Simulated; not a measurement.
# Neighbours in NbB₂, shell by shell

NbB₂ (space group P6/mmm, No. 191), with a = 3.098 Å and c = 3.290 Å. The picture shows the structure after relaxing cell and atoms with PBEsol.

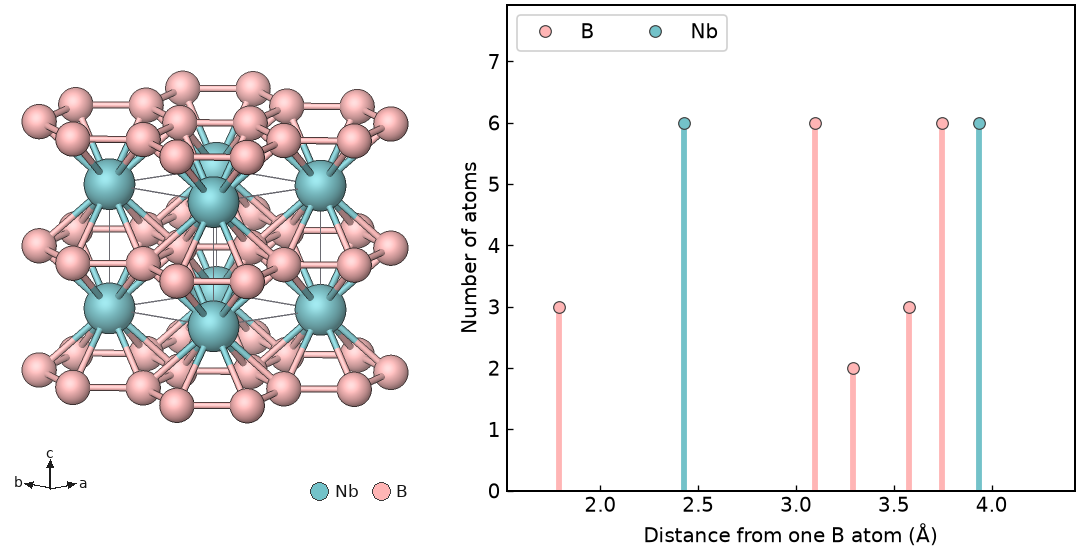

Counting outward from one B, the atoms come in shells: 3 B at 1.79 Å, 6 Nb at 2.43 Å, 6 B at 3.10 Å and 2 B at 3.29 Å. A pair distribution function has its peaks at these distances, each broadened by the atoms' motion. The nearest atoms are B themselves.

```
distance (Å)  element  atoms
       1.789        B      3
       2.430       Nb      6
       3.098        B      6
       3.290        B      2
       3.577        B      3
       3.744        B      6
       3.937       Nb      6
```

Cost of the run (cell relaxation, PBEsol, NbB2, 3 atoms, k-mesh 18×18×16, cutoff 1115.7 eV): 27 s of wall time on 8 threads of Arm Neoverse N1, shared host.
